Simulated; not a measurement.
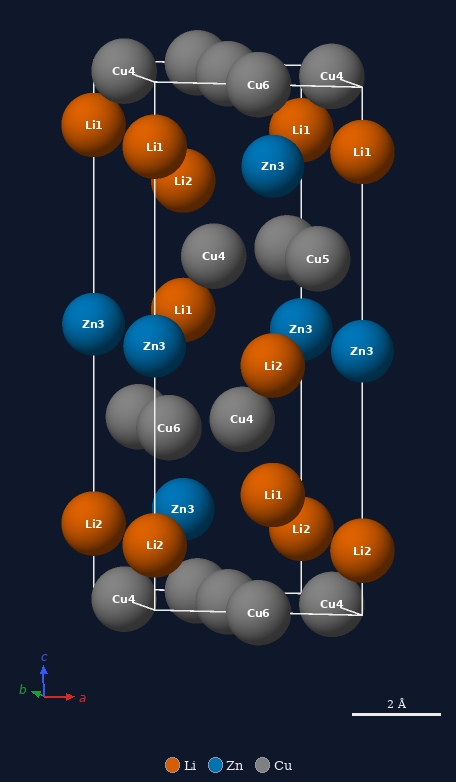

The input geometry (spheres-only view of the cell 3 times as large as that of the calculation, set on its symmetry axes, seen slightly off an axis; atoms are numbered from 1 in the order of the input). An atom can appear more than once, as a periodic image.

# Single-point calculation of Li$_{2}$ZnCu$_{3}$

Li$_{2}$ZnCu$_{3}$ (R-3m, 6 atoms in the cell), computed with DFT r2SCAN, scalar-relativistic, plane waves, PAW, no spin polarisation.

The structure derives from a Materials Project entry. Figures and captions count atoms from 1; the log counts them from 0 in places.

The program's output:
```
Warning: crystal.symmetry: narrowed to the stabiliser of the k-point mesh — unitary ops 12 → 4; excluded 8 operations that carry a point of the 9×9×8 mesh (shift [0, 0, 0]) off the mesh (the run samples exactly the mesh kpoints.mp_grid names, as under crystal.symmetry.detect: false, and its converged state has the mesh's symmetry, not the crystal's; ε∞, the Born charges and the force constants of a linear response (`dielectric:` by the response, `phonons.method: dfpt`) are averaged over those of the crystal's operations that the state keeps within a tolerance, where `mesh_tensors`, `unaveraged_element` or `gamma_mean_max_change_ev_ang2` stands beside them; a row that `dielectric.field_direction` solves alone is averaged likewise, with nothing beside; a Γ-centred mesh of equal divisions is mapped onto itself by every operation and keeps the whole group, as does a half-shifted one under kpoints.further_shifts: images)
scf.n_extra_bands = 6 over 38 filled bands (N_el = 75.0): the run solves 44 bands
Engine: dft, aarch64-unknown-linux-gnu
Pseudopotentials: kind: paw
Pseudopotential: Li, paw, valence charge 3, recommended cutoff 500 eV (meta_gga), Li.paw
Pseudopotential: Zn, paw, valence charge 12, recommended cutoff 500 eV (meta_gga), Zn.paw
Pseudopotential: Cu, paw, valence charge 19, recommended cutoff 500 eV (meta_gga), Cu.paw
Functional definition: r2SCAN
  parameter k0 = 0.174
  parameter k1 = 0.065
  parameter a1 = 4.9479
  exchange = r2scan_x(k0 = k0, k1 = k1, a1 = a1)
  correlation = r2scan_c
Crystal: 6 atoms, lattice volume = 82.575 Å³
Basis set: ecut = 500 eV, 2085 PW (Γ), exchange–correlation on 144×144×144 points (64 copies of the dense FFT grid, shifted against one another)
Bands: 44, of which v1, the nominal top of the filled ones, is band 38 counted from 1 (37 counted from 0)
Symmetry: 4 space group operations
k-points: 185 of 648
Non-local potential: Li, projectors of the file, l = 0: 3, l = 1: 2, l = 2: 1
Non-local potential: Zn, projectors of the file, l = 0: 2, l = 1: 2, l = 2: 3, l = 3: 1
Non-local potential: Cu, projectors of the file, l = 0: 3, l = 1: 2, l = 2: 3, l = 3: 1
PAW form: soft (Blöchl's): semilocal exchange-correlation on the pseudo side does not see the compensation charge
PAW frozen core: Zn, regenerated for the run's functional (the file was generated under x = pbe(κ = 0.804, μ = 0.2195149727645171), c = pbe(β = 0.06672455060314922))
PAW frozen core: Cu, regenerated for the run's functional (the file was generated under x = pbe(κ = 0.804, μ = 0.2195149727645171), c = pbe(β = 0.06672455060314922))
PAW one-centre angular grid: Li, 302 points (default); XC on 327 of its mesh's 2665 points in the sphere
PAW one-centre angular grid: Zn, 590 points (default); XC on 261 of its mesh's 2673 points in the sphere
PAW one-centre angular grid: Cu, 590 points (default); XC on 160 Gauss nodes
Initial density: read from a saved state, or passed on in memory by an earlier SCF of this step, an earlier step, the calling program or the single point that the run made first
Stability of the state it starts from, as read at its close in the unpolarized treatment: not read negative (Ritz values of 1 − χ₀K, real part plus size of imaginary part, from 0.75 to 1.0, by its mixing steps under the symmetry group of the SCF that read it)
Initial wavefunctions: pseudopotential atomic-orbital guess
Functional: x = r2scan, c = r2scan; τ floored in thin density (d = 2e-4 eV/Å³)
iter 1 solved again at ethr=4.16e-8 eV; its pass at ethr=3.10e-3 eV (dr2=3.12e-5 eV) is discarded
SCF iter   1: F=—  HF=-23630.291557 eV  |F-HF|=—  |Δ(HF+E_count)|=         —  Δρ=9.58e-6  dr2=5.57e-8  dr2_τ=9.20e-10  ethr=4.16e-8  ⟨swp⟩=3.0  Hψ=53210  notcnv=0
preconditioner: auto → Kerker (q_TF=auto, 2.685 Å⁻¹)  [metal: Δε(μ)=0.013 eV  Ē_g=8.421 eV  σ=0.050 eV  W_gap=0.15  n_scr=26 (ndim 8)  ℏωp=28.0 eV  f_vac=0.000  D(μ)=1.67/eV (n_scr^D=14)]
SCF iter   2: F=—  HF=-23630.291557 eV  |F-HF|=—  |Δ(HF+E_count)|=   1.89e-8  Δρ=1.52e-5  dr2=1.12e-7  dr2_τ=6.40e-10  ethr=7.42e-11  ⟨swp⟩=7.2  Hψ=37449  notcnv=0
SCF iter   3: F=-23630.291557 eV  HF=-23630.291557 eV  |F-HF|=2.74e-9  |Δ(HF+E_count)|=   1.51e-8  Δρ=3.16e-6  dr2=7.99e-9  dr2_τ=5.57e-11  ethr=7.42e-11  ⟨swp⟩=3.0  Hψ=31187  notcnv=0
SCF 1 converged in 3 iterations: F = -23630.291557 eV  dr2 = 7.99e-9
  greatest PAW one-centre occupation: 1.000 electrons in one spin orbital (limit 2), on the Cu atom at site 4 (counted from 0), in its partial waves of l = 0
NSCF: frozen V_eff on 6 k-points
SCF converged after 3 iterations
Free energy (F): -23630.291557 eV
Harris-Foulkes:  -23630.291557 eV  (|F-HF|=2.74e-9)
Internal energy: -23630.289465 eV  (E = F + TS)
E sigma→0 (E₀):  -23630.290511 eV
Entropy (-TS):   -0.002092 eV (-0.349 meV/atom)
Fermi energy:    9.682524 eV
--- Per-component energies (eV) ---
  E_band       = -1660.602023
  E_kinetic    = 1074.920070
  E_local      = -18477.168847  (includes V_loc(G=0)·N_el)
  E_nonlocal   = 1727.297446
  E_hartree    = 8171.091386
  E_xc         = -396.798525
  E_vxc        = -459.999262  (∫ρ·V_xc dr)
  E_paw        = -6919.580667  (= ΣΔE_a)
  E_vpaw       = -1900.928615  (= ΣTr[D̂ρ^β])
  E_aug_tail   = 0.000196  (compensation charges beyond the density's cutoff)
  E_vtau       = 33.099056  (kinetic-family band-sum trace: ∫τ·v_τ [+ j·A + Jᵃ·Aᵃ] dr)
  E_ewald      = -8808.964581
  E_core_change = -1.085943  (= ΣΔE_core)
  E_smearing   = -0.002092  (= −TS)
  E_closure    = 0.000000  (closes the sum)
  Σ components = -23630.291557   (vs F -23630.291557, Δ=0.00e0)
--- Forces (eV/Å), atoms counted from 1 ---
  atom   1  Li    -0.00266832     0.00154056     0.00337339
  atom   2  Li     0.00266832    -0.00154056    -0.00337339
  atom   3  Zn     0.00000000     0.00000000     0.00000000
  atom   4  Cu     0.00000000     0.00000000    -0.00000000
  atom   5  Cu    -0.00000000     0.00000000     0.00000000
  atom   6  Cu    -0.00000000     0.00000000    -0.00000000
  max |Σ_I F_I| component: 1.01e-28 eV/Å
--- Band table (eV; the first three rows and the last of 185) ---
  k-point 0: bands = ["-106.8946", "-106.8827", "-106.8743", "-62.8165", "-62.7458", "-62.7392", "-62.7037", "-62.6973", "-62.6966", "-62.6465", "-62.6403", "-62.6367", "-37.8731", "-37.8573", "0.8872", "1.9950", "1.9952", "2.1736", "2.1742", "2.2205", "5.0769", "5.4748", "5.6828", "5.6867", "5.9322", "6.2966", "6.2993", "7.2046", "7.2084", "7.3034", "7.3958", "7.4021", "7.4747", "7.4796", "8.2007", "9.1430", "10.1809", "10.1817", "10.5502", "12.9935", "13.6552", "13.6573", "13.8302", "13.8306"]
  k-point 1: bands = ["-106.8946", "-106.8827", "-106.8744", "-62.8165", "-62.7458", "-62.7392", "-62.7037", "-62.6973", "-62.6966", "-62.6465", "-62.6403", "-62.6367", "-37.8726", "-37.8578", "1.0235", "2.0197", "2.0199", "2.1783", "2.1789", "2.2408", "5.0542", "5.4597", "5.6717", "5.6757", "5.8925", "6.2913", "6.2939", "7.0954", "7.0994", "7.3007", "7.3861", "7.3925", "7.4587", "7.4632", "8.2007", "8.5013", "10.1923", "10.3186", "10.3193", "13.1479", "13.1488", "14.0387", "14.0596", "14.0605"]
  k-point 2: bands = ["-106.8946", "-106.8827", "-106.8743", "-62.8165", "-62.7458", "-62.7392", "-62.7038", "-62.6973", "-62.6966", "-62.6465", "-62.6402", "-62.6367", "-37.8713", "-37.8591", "1.4127", "2.0821", "2.0823", "2.1898", "2.1904", "2.3001", "4.9306", "5.4216", "5.6324", "5.6366", "5.7561", "6.2539", "6.2558", "6.8942", "6.8980", "7.2915", "7.2943", "7.3739", "7.3803", "7.4415", "7.4457", "8.2006", "9.9254", "10.5509", "10.5511", "12.3766", "12.3771", "14.7759", "14.7768", "15.3756"]
  k-point 184: bands = ["-106.8919", "-106.8832", "-106.8766", "-62.7877", "-62.7486", "-62.7350", "-62.7029", "-62.6861", "-62.6785", "-62.6707", "-62.6670", "-62.6464", "-37.8690", "-37.8613", "1.6540", "2.0082", "2.1171", "2.1883", "2.2263", "2.9978", "4.8300", "5.5065", "6.0203", "6.0433", "6.0742", "6.3931", "6.4081", "6.4694", "6.5269", "6.6402", "6.6624", "6.8087", "6.9578", "7.2917", "7.3825", "7.4150", "9.4356", "9.9463", "10.5685", "11.7496", "12.8064", "15.6894", "16.6975", "16.7375"]
--- Band densities, each state counted as filled ---
  window                                       electrons  max residual (eV)  cut levels
  e_range: [-0.25, 0.25]                        0.731481             5.9e-5           0
  e_range: [-1.2, 0]                            2.095679             3.3e-6           0
  e_range: [0, 1.2]                             2.203704             1.0e-4           0
  e_range: [-8.82, -5.86]                      11.993827             2.3e-6           0
  e_range: [-5.86, -2.93]                      18.700617             2.3e-6           0
```

This output came from the following input.

The input:
```yaml
crystal:
  lattice:
    - [-2.431588445, 4.2116347298, 0.0]
    - [-4.86317689, 0.0, 0.0]
    - [-2.431588445, 1.4038782433, 4.0315969576]
  atoms:
    - { symbol: Li, position: [0.12257795, 0.12257795, 0.63226615] }
    - { symbol: Li, position: [0.87742205, 0.87742205, 0.36773385] }
    - { symbol: Zn, position: [0.5, 0.5, 0.5] }
    - { symbol: Cu, position: [0.5, 0.0, 0.0] }
    - { symbol: Cu, position: [0.5, 0.5, 0.0] }
    - { symbol: Cu, position: [0.0, 0.5, 0.0] }
basis:
  ecutwfc: 500
  fft_grid_basis: typed
kpoints:
  mp_grid: { grid: [9, 9, 8] }
hamiltonian:
  xc: r2scan
  pseudopotentials: { kind: paw }
scf:
  occupations: { method: gaussian, width: 0.05 }
  n_extra_bands: 6
output:
  forces: true
  stress: false
  eigenvalues: true
  bader: false
  write_density: false
  volumetric_format: npy
  band_densities:
    - { e_range: [-0.25, 0.25] }
    - { e_range: [-1.2, 0.0] }
    - { e_range: [0.0, 1.2] }
    - { e_range: [-8.82, -5.86] }
    - { e_range: [-5.86, -2.93] }
  dos:
    e_range: [-30, 8]
    de: 0.02
    method: { smearing: { sigma: 0.03, scheme: gaussian } }
    projected: { site_lists: { Cu: [Cu], Li: [Li], Zn: [Zn] } }
checkpoint:
  read: start.run
  write: ck
  compress: false
  write_wavefunctions: false
  write_every: 100000
```

Launch command:
```bash
dft run input.yaml --threads 2 --pin off --max-ram 4096MiB --backend cpu --events-out ev --progress --plain --runs-dir out
```

Summary:

| quantity | value |
| --- | --- |
| outcome | converged |
| space group (tolerance 0.01 Å) | R-3m (166) |
| electrons treated | 75 |
| free energy | −23630.2916 eV |
| Fermi energy | 9.683 eV |
| gap on the k-point mesh | none (metallic) |
| largest force (length of the vector) | 0.005 eV/Å |
| hardware | 2 threads of Arm Neoverse N1, 98 GiB of memory available, shared host |
| wall time | 75 s (CPU time 2.5 min) |
| peak memory | 0.98 GiB |

Notes:

The program warns: the k-point mesh lowers the symmetry that the run can use.
